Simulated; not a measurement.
**AgBr: accuracy against cost in an optics calculation**

Aim: the cheapest settings that give the static response of AgBr within 1 % of the best run.

Main program and level: unnamed code; DFT, PBE, plane-wave PAW, default files, scalar-relativistic, independent-particle optical response without local fields.

The database entry behind the starting cell differs from later determinations by our own check (about 0.6 % short of the room-temperature cell), so it need not match the best structure at ambient conditions.

### Step 1. Set-up

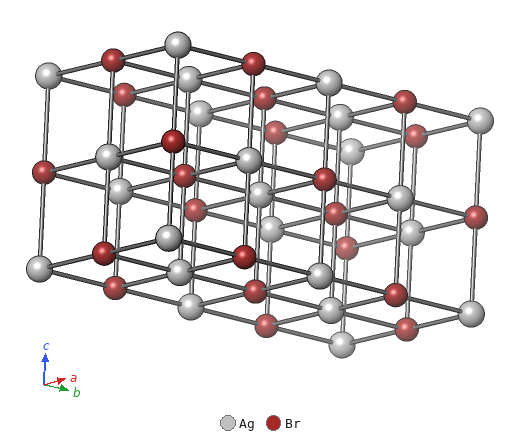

The cell as given, from a free direction (silver light grey, bromine red). 1×2×1 cells are drawn. This picture shows the conventional cell, with its axes. Some periodic images of atoms are drawn too.

Structure file:

```cif
data_structure
_symmetry_space_group_name_H-M 'Fm-3m'
_symmetry_Int_Tables_number 225
_cell_length_a 5.7403
_cell_length_b 5.7403
_cell_length_c 5.7403
_cell_angle_alpha 90.000
_cell_angle_beta 90.000
_cell_angle_gamma 90.000
_cell_volume 189.15
loop_
_atom_site_label
_atom_site_type_symbol
_atom_site_symmetry_multiplicity
_atom_site_Wyckoff_symbol
_atom_site_fract_x
_atom_site_fract_y
_atom_site_fract_z
_atom_site_occupancy
Ag1 Ag 4 a 0.00000 0.00000 0.00000 1
Br1 Br 4 b 0.50000 0.00000 0.00000 1
```

### Step 2. Ground state and bands

The self-consistent density comes first; it also tells whether there is a gap, which decides the occupations and the need for a Drude term.

input.yaml reads:

```yaml
crystal:
  lattice:
    - [0.0, 2.87015, 2.87015]
    - [2.87015, 0.0, 2.87015]
    - [2.87015, 2.87015, 0.0]
  atoms:
    - { symbol: Ag, position: [0.0, 0.0, 0.0] }
    - { symbol: Br, position: [0.5, 0.5, 0.5] }
kpoints:
  mp_grid: { grid: [7, 7, 7] }
  band_path:
    path:
      - [[0.0, 0.0, 0.0], [0.5, 0.0, 0.5], [0.5, 0.25, 0.75], [0.375, 0.375, 0.75], [0.0, 0.0, 0.0], [0.5, 0.5, 0.5], [0.625, 0.25, 0.625], [0.5, 0.25, 0.75], [0.5, 0.5, 0.5], [0.375, 0.375, 0.75]]
      - [[0.625, 0.25, 0.625], [0.5, 0.0, 0.5]]
    npoints: 5
scf:
  occupations: { method: fermi_dirac, width: 0.05 }
  n_extra_bands: 6
hamiltonian:
  xc: pbe
  pseudopotentials: { kind: paw }
output:
  forces: true
  stress: true
  populations: true
  write_bands: true
```

Started as:

```
$ dft run input.yaml --threads 4 --pin off --max-ram 8192MiB --backend cpu --events-out ev --progress --plain --runs-dir out
```

What it wrote:

```text
[...]
Crystal: 2 atoms, lattice volume = 47.287 Å³
Basis set: ecut = 420 eV, 941 PW (Γ), exchange–correlation on 60×60×60 points (8 copies of the dense FFT grid, shifted against one another)
Bands: 19, of which v1, the nominal top of the filled ones, is band 13 counted from 1 (12 counted from 0)
[...]
Space group: Fm-3m (ITA 225), of the structure as read, at distance tolerance 3.6e-5 Å
k-points: 20 of 343
[...]
preconditioner: auto → none  [insulator: Δε(μ)=0.743 eV  Ē_g=12.472 eV  σ=0.050 eV  W_gap=1.00  n_scr=14 (ndim 8)  ℏωp=22.9 eV  f_vac=0.022  D(μ)=0.00/eV (n_scr^D=0)  ε∞_Penn≈4.4]
[...]
SCF 1 converged in 6 iterations: F = -10374.348619 eV  dr2 = 7.29e-10
[...]
SCF converged after 6 iterations
Free energy (F): -10374.348619 eV
[...]
Fermi energy:    8.597560 eV
[...]
```

The job ended after 0.79 s (4 threads of Arm Neoverse V1, shared host; peak memory 0.31 GiB; 2.4 s of CPU time).

There is a gap, 0.67 eV on the path, so no carriers' term is needed. The cell is left with a pressure of 2.3 GPa, as it stands unrelaxed at this level.

### Step 3. Spectrum

The spectrum is a sum over vertical transitions between filled and empty bands at the fixed density, so many empty bands are needed.

input.yaml, the sections that differ from step 2:

```yaml
kpoints:
  mp_grid: { grid: [7, 7, 7] }
scf:
  occupations: { method: fixed }
output:
  optics:
    e_range: [0, 15]
    de: 0.05
    sigma: 0.15
    nscf_kmesh: { grid: [10, 10, 10] }
    bands: { spectra_wanted_up_to: 15 }
# crystal, hamiltonian: as in step 2
```

What it wrote:

```text
[...]
Crystal: 2 atoms, lattice volume = 47.287 Å³
Basis set: ecut = 420 eV, 941 PW (Γ)
Bands: 17, of which v1, the nominal top of the filled ones, is band 13 counted from 1 (12 counted from 0)
[...]
k-points: 20 of 343
[...]
SCF 1 converged in 7 iterations: F = -10374.348644 eV  dr2 = 1.31e-12
[...]
SCF converged after 7 iterations
Free energy (F): -10374.348644 eV
[...]
Fermi energy:    8.135042 eV
[...]
(head of the table of spectra)
# eps_inf(xx yy zz) = 6.407479 6.407479 6.407479
# eps_inf_bands = all
# eps_inf_summed_bands(xx yy zz) = 6.255093 6.255093 6.255093
# eps_inf_completed(xx yy zz) = 6.407479 6.407479 6.407479
# k_sum = mesh_cells
# eps2_relative_error = 0.0013
# eps_inf_relative_error = 0.0038
# f_sum_n_eff(xx yy zz) = 13.063800 13.063800 13.063800 of n_electrons = 26.000000
# f_sum_n_eff_momentum_only(xx yy zz) = 10.365045 10.365045 10.365045
# n_bands = 31
# n_bands_set_by = photon_energy
# valid_up_to_ev = 25.421537
# evaluated_top_ev = 120.400000
# all_electron_strengths = true
# band_completion = completed
# lanczos_steps = 8
# wanted_up_to_ev = 15.000000
# change_inside_cells = 0.0006 (estimated)
```

Elapsed: 7.9 s, on 4 threads; peak memory 0.65 GiB; 29 s of CPU time.

The Im ε, any direction has structure finer than the step of the table below, so its rows give means over 1 eV, whole bins alone (the curve runs from 0 to 15 eV). Peaks (eV: height): 4.5: 12.9, 7.8: 5.46.

The Im ε, any direction by photon energy; means over each step:

```
photon energy (eV)  Im ε, any direction
                 1                    0
                 2              0.00967
                 3                 2.07
                 4                 8.16
                 5                 8.10
                 6                 4.58
                 7                 3.74
                 8                 5.03
                 9                 3.90
                10                 3.92
                11                 2.96
                12                 2.14
                13                 1.12
                14                 1.00
```

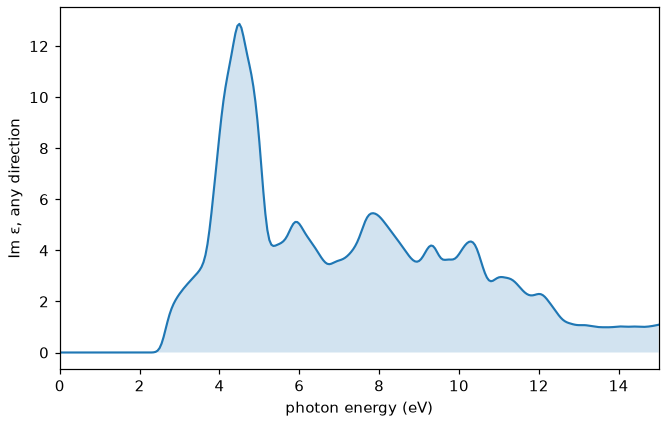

Im ε, any direction, plotted against photon energy.

### Step 4. K-mesh of the sum at mesh points

A plain sum over mesh points converges slowly, because sharp features of the joint density of states are sampled at few places.

Edit input.yaml of step 3 so:

```diff
@@ -20,3 +20,4 @@
     sigma: 0.15
-    nscf_kmesh: { grid: [10, 10, 10] }
+    nscf_kmesh: { grid: [4, 4, 4] }
+    kdotp_interpolation: "off"
     bands: { spectra_wanted_up_to: 15 }
```

The other runs of the series differ from it in this setting alone.

```
k-mesh of the sum at mesh points  electronic dielectric constant ε∞, mean over x, y and z (by symmetry where fewer were run)  against the last (%)  curve against the last (%)   time  memory (GiB)
                           4×4×4                                                                                       7.289                +13.79                        71.4  1.8 s           0.3
                           5×5×5                                                                                       6.756                 +5.46                        44.3    2 s          0.29
                           7×7×7                                                                                       6.473                 +1.05                        20.9  2.6 s          0.32
                        10×10×10                                                                                       6.411                 +0.09                        11.9  4.1 s          0.36
                        13×13×13                                                                                       6.406                 +0.01                         7.2  6.3 s          0.43
                        18×18×18                                                                                       6.406                 +0.00                         0.0   13 s           0.6
```

The curve's departure is the area between Im ε of a run and of the last, over the area under the last, as far as both reach. Times are for 4 threads of Arm Neoverse V1, shared host.

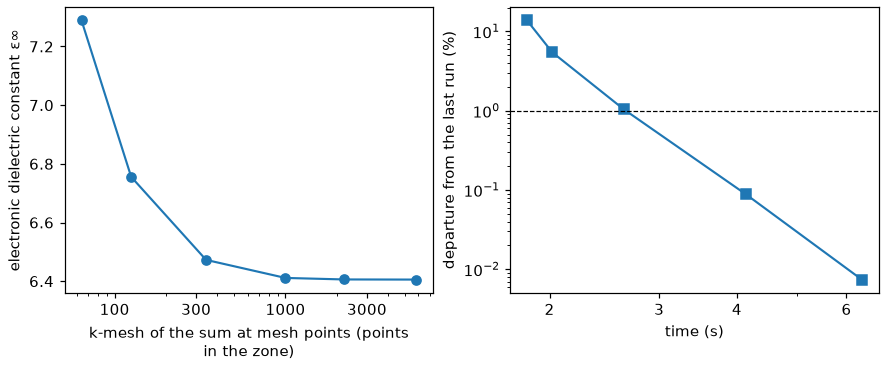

The result against the k-mesh of the sum at mesh points, and its departure from the last run against time; the dashed line marks 1 %.

The Im ε has structure finer than the step of the table below, so its rows give means over 1 eV, whole bins alone (the curve runs from 0 to 15 eV). Peaks (eV: height): 4×4×4 2.6: 8.66, 3.6: 26.1, 4.5: 29.5, 5.2: 13.2, 6.8: 7.95, 7.7: 8.74, 9.0: 8.68; 10×10×10 4.4: 14.8, 4.8: 12.3, 6.3: 6.21, 7.9: 5.70; 18×18×18 4.5: 12.9, 7.8: 5.81.

The runs together. Im ε against photon energy; means over each step:

```
photon energy (eV)  4×4×4  10×10×10  18×18×18
                 1      0         0         0
                 2  0.371    0.0240    0.0106
                 3   2.43      2.04      2.07
                 4   11.3      8.37      8.12
                 5   10.7      7.90      8.14
                 6   1.75      4.80      4.60
                 7   4.34      3.53      3.73
                 8   3.85      5.00      4.98
                 9   4.99      3.83      3.95
                10   3.94      4.01      3.89
                11   3.07      2.97      2.97
                12   2.40      2.15      2.15
                13   1.03      1.06      1.11
                14  0.524      1.03      1.00
```

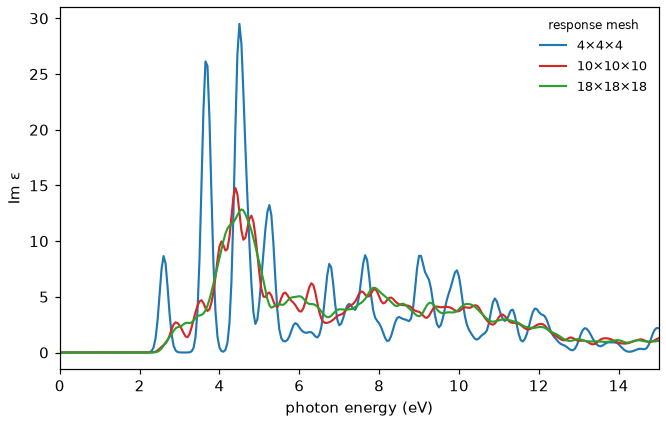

Im ε, plotted against photon energy.

From 10×10×10 on, the result stays within 1 % of the last run, at 32 % of its time. The curve still moves by 7 % between the last two runs.

### Step 5. K-mesh with k·p interpolation

Interpolation inside the mesh's cells should converge on much coarser meshes.

Edit input.yaml of step 4 so:

```diff
@@ -21,3 +21,2 @@
     nscf_kmesh: { grid: [4, 4, 4] }
-    kdotp_interpolation: "off"
     bands: { spectra_wanted_up_to: 15 }
```

The other runs of the series differ from it in this setting alone.

```
k-mesh with k·p interpolation  electronic dielectric constant ε∞, mean over x, y and z (by symmetry where fewer were run)  against the last (%)  main peak (eV)  curve against the last (%)   time  memory (GiB)
                        4×4×4                                                                                       6.414                 +0.11            4.49                         0.4  2.3 s          0.51
                        6×6×6                                                                                       6.408                 +0.03            4.49                         0.1  3.4 s          0.55
                        8×8×8                                                                                       6.408                 +0.03            4.49                         0.1  5.3 s          0.59
                     10×10×10                                                                                       6.407                 +0.02            4.49                         0.1  7.9 s          0.65
                     14×14×14                                                                                       6.406                 +0.00            4.49                         0.0   11 s          0.82
```

Times are for 4 threads of Arm Neoverse V1, shared host.

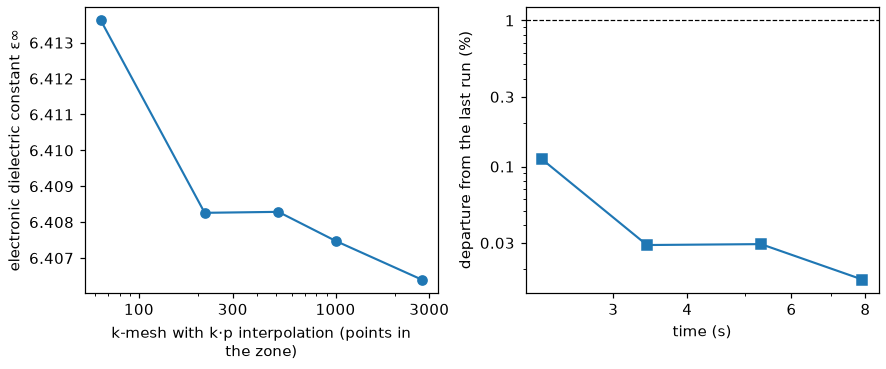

The result against the k-mesh with k·p interpolation, and its departure from the last run against time; the dashed line marks 1 %.

The Im ε has structure finer than the step of the table below, so its rows give means over 1 eV, whole bins alone (the curve runs from 0 to 15 eV). Peaks (eV: height): 4×4×4 4.5: 12.9, 7.8: 5.48; 8×8×8 4.5: 12.9, 7.8: 5.46; 14×14×14 4.5: 12.9, 7.8: 5.46.

The runs together. Im ε against photon energy; means over each step:

```
photon energy (eV)    4×4×4    8×8×8  14×14×14
                 1        0        0         0
                 2  0.00937  0.00963   0.00959
                 3     2.06     2.07      2.06
                 4     8.17     8.17      8.16
                 5     8.11     8.11      8.10
                 6     4.58     4.58      4.58
                 7     3.75     3.74      3.74
                 8     5.03     5.03      5.03
                 9     3.90     3.90      3.90
                10     3.93     3.92      3.92
                11     2.96     2.96      2.96
                12     2.14     2.14      2.14
                13     1.12     1.12      1.12
                14     1.00     1.00      1.00
```

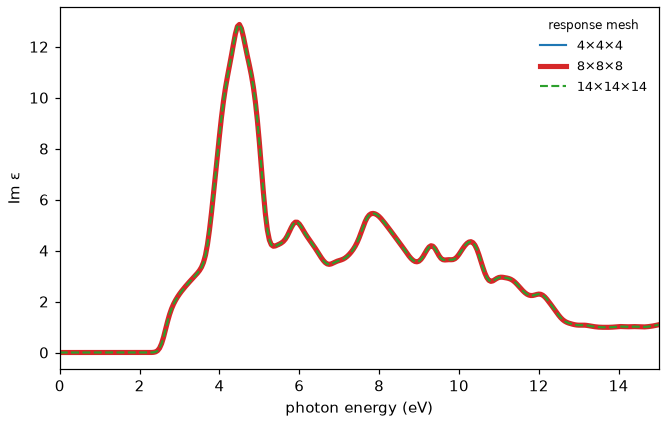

Im ε, plotted against photon energy.

Even the cheapest run, 4×4×4, lies within 1 % of the last. The whole curve is within 5 % from 4×4×4 on.

### Step 6. Number of bands

Each empty band adds transitions at higher energy and a little to the static response.

Edit input.yaml of step 5 so:

```diff
@@ -20,3 +20,3 @@
     sigma: 0.15
-    nscf_kmesh: { grid: [4, 4, 4] }
-    bands: { spectra_wanted_up_to: 15 }
+    nscf_kmesh: { grid: [10, 10, 10] }
+    bands: { spectra_wanted_up_to: 6 }
```

The other runs of the series differ from it in this setting alone.

```
number of bands  ε∞ from the summed bands alone  against the last (%)  main peak (eV)   time  memory (GiB)
       20 bands                           6.036                 -5.59            4.49  6.7 s          0.61
       25 bands                           6.171                 -3.48            4.49  7.1 s          0.64
       31 bands                           6.255                 -2.17            4.49  7.9 s          0.65
       46 bands                           6.358                 -0.56            4.49  9.7 s          0.72
       65 bands                           6.394                 +0.00            4.49   13 s          0.76
```

Times are for 4 threads of Arm Neoverse V1, shared host.

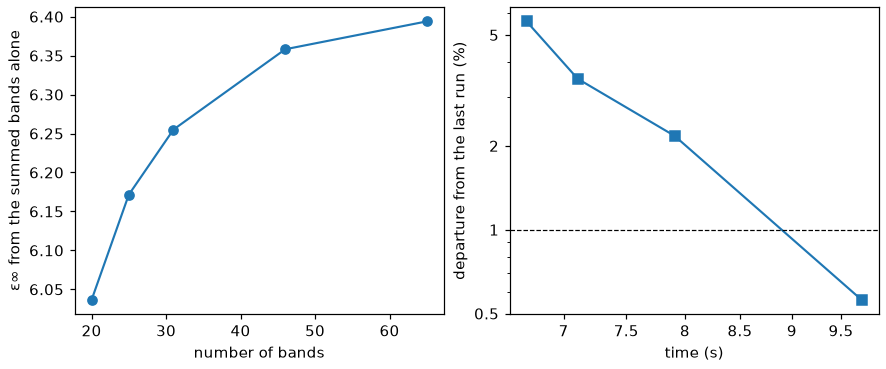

The result against the number of bands, and its departure from the last run against time; the dashed line marks 1 %.

The runs together. The Im ε, 20 bands = 31 bands = 65 bands by photon energy; read off at these points:

```
photon energy (eV)  Im ε, 20 bands = 31 bands = 65 bands
               2.0                                     0
               2.5                                 0.173
               3.0                                  2.30
               3.5                                  3.22
               4.0                                  8.51
               4.5                                  12.9
               5.0                                  8.25
               5.5                                  4.25
               6.0                                  5.04
```

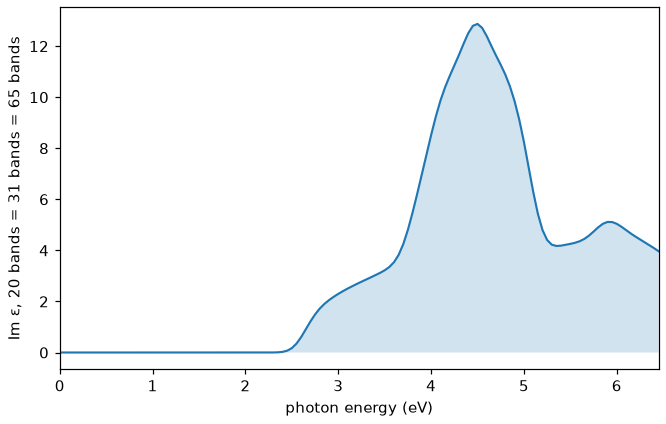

Im ε, 20 bands = 31 bands = 65 bands against photon energy.

From 46 bands on, the result stays within 1 % of the last run, at 74 % of its time. With the program's estimate for the higher bands added, the runs give 6.407 to 6.409, so the estimate removes most of this error.

### Step 7. Basis size

The basis has to describe filled and empty states alike.

Edit input.yaml of step 6 so:

```diff
@@ -15,2 +15,4 @@
   pseudopotentials: { kind: paw }
+basis:
+  ecutwfc: 230.0
 output:
@@ -21,2 +23,2 @@
     nscf_kmesh: { grid: [10, 10, 10] }
-    bands: { spectra_wanted_up_to: 6 }
+    bands: { spectra_wanted_up_to: 15 }
```

The other runs of the series differ from it in this setting alone.

```
basis size  electronic dielectric constant ε∞, mean over x, y and z (by symmetry where fewer were run)  against the last (%)  main peak (eV)  curve against the last (%)   time  memory (GiB)
    230 eV                                                                                        6.04                 -5.72            4.64                        12.8  6.1 s          0.63
    290 eV                                                                                       6.351                 -0.85            4.51                         1.7  6.5 s          0.64
    360 eV                                                                                       6.407                 +0.01            4.49                         0.0  7.3 s          0.65
    420 eV                                                                                       6.407                 +0.02            4.49                         0.0  7.9 s          0.65
    520 eV                                                                                       6.406                 +0.00            4.49                         0.0  9.5 s          0.68
    670 eV                                                                                       6.406                 +0.00            4.49                         0.0   12 s          0.72
```

Times are for 4 threads of Arm Neoverse V1, shared host.

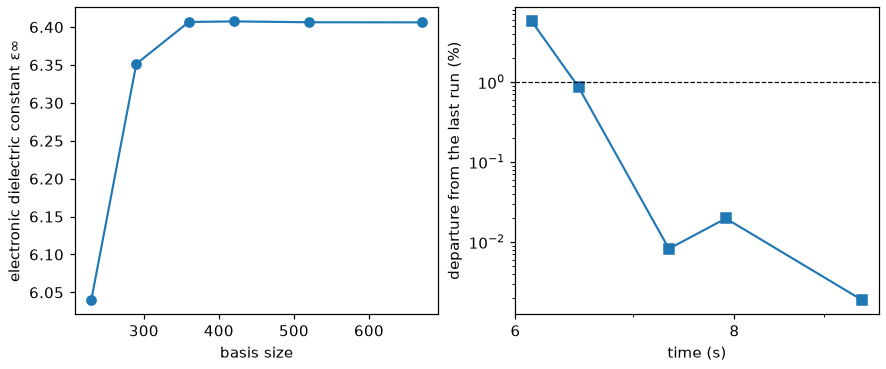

The result against the basis size, and its departure from the last run against time; the dashed line marks 1 %.

From 290 eV on, the result stays within 1 % of the last run, at 56 % of its time. The whole curve is within 5 % from 290 eV on.

### Step 8. K-mesh of the static perturbation run

This series holds local fields and the functional's kernel, unlike the sums above. Perturbation theory needs no empty bands, but the field response converges with the mesh more slowly than the energy.

input.yaml, the sections that differ from step 7:

```yaml
kpoints:
  mp_grid: { grid: [4, 4, 4] }
dielectric:
  field_mesh: kpoints
# crystal, scf, hamiltonian: as in step 7
# basis: removed
# output: removed
```

The other runs of the series differ from it in this setting alone.

```
k-mesh of the static perturbation run  electronic dielectric constant ε∞, mean over x, y and z (by symmetry where fewer were run)  against the last (%)   time  memory (GiB)
                                4×4×4                                                                                       5.702                 -6.77  1.4 s          0.34
                                5×5×5                                                                                        5.93                 -3.05  1.8 s          0.34
                                7×7×7                                                                                       6.081                 -0.59  3.3 s          0.39
                                9×9×9                                                                                       6.117                 +0.00  5.7 s          0.46
```

Times are for 4 threads of Arm Neoverse V1, shared host.

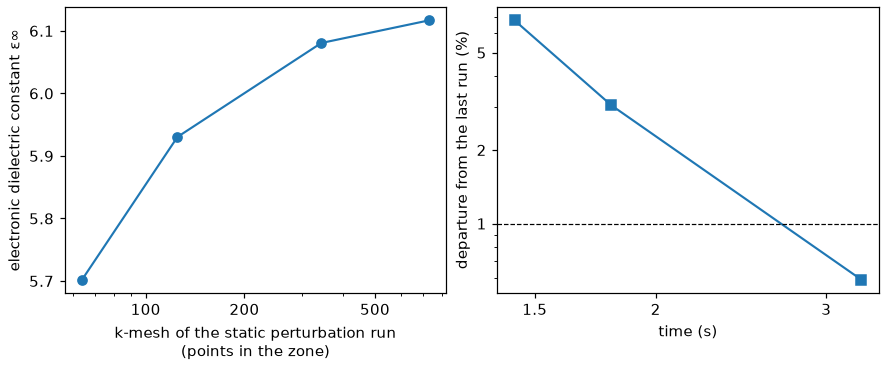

The result against the k-mesh of the static perturbation run, and its departure from the last run against time; the dashed line marks 1 %.

From 7×7×7 on, the result stays within 1 % of the last run, at 57 % of its time.

### Step 9. Summary of results

```json
{
  "k-mesh of the sum at mesh points": "10×10×10 (6.411, 4.1 s)",
  "k-mesh with k·p interpolation": "4×4×4 (6.414, 2.3 s)",
  "number of bands": "46 bands (6.358, 9.7 s)",
  "basis size": "290 eV (6.351, 6.5 s)",
  "k-mesh of the static perturbation run": "7×7×7 (6.081, 3.3 s)"
}
```

**Reading.** Settings that hold the static response within 1 %: k-mesh of the sum at mesh points: 10×10×10; k-mesh of the static perturbation run: 7×7×7; basis size: 290 eV; number of bands (summed bands alone): 46 bands; k-mesh with k·p interpolation: 4×4×4. The static response is most sensitive to the k-mesh of the sum at mesh points, where the cheapest run is off by 13.8 %. For the whole curve within 5 %: k-mesh with k·p interpolation: 4×4×4; basis size: 290 eV. Converging each setting alone doesn't prove that they hold together. Convergence concerns the numerics only. In the base spectrum excitons and phonon-assisted transitions are missing, and so are local fields; PBE gaps are as a rule too small, which pulls the onset down and ε∞ up. In the base run ε includes the program's bounded estimate of what the bands above those summed add.

[Logs are printed without paths, hosts, clocks, repeated set-up lines and the standing remarks that a program may print on its own settings, such as how far it seeks lower states.]

[Hosts, paths, dates, database ids (printed as entryN), source tags and the programs' standing remarks are cut or masked in the printed files.]
